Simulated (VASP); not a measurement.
# NaH: infrared lines

NaH (space group Fm3̄m, No. 225), with a = 4.790 Å. The modes were computed with PBEsol in VASP (16 × 16 × 16 k-points), at the computed lattice constants. Each line is drawn with a width of 10 cm⁻¹, chosen for the plot; the lines are those of transverse modes, and the longitudinal ones of polar modes lie higher.

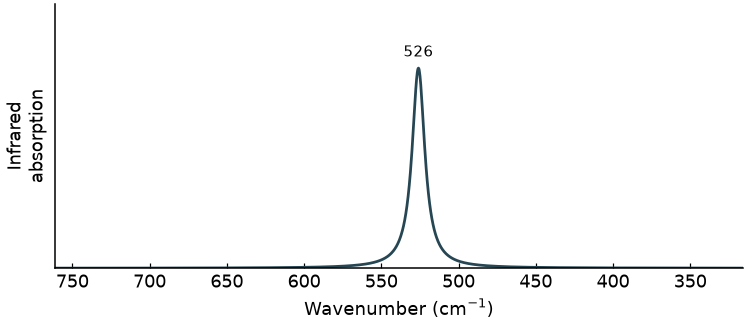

With two atoms in the primitive cell there are 3 optical modes. The two transverse ones lie at 526.0 cm⁻¹; the longitudinal one is lifted by its electric field.

The run (VASP, DFPT phonons and dielectric response, PBEsol, NaH, 2 atoms, k-mesh 16×16×16, cutoff 500 eV) took 83 s on 4 MPI ranks of Intel Xeon 6975P-C (Granite Rapids), shared host.
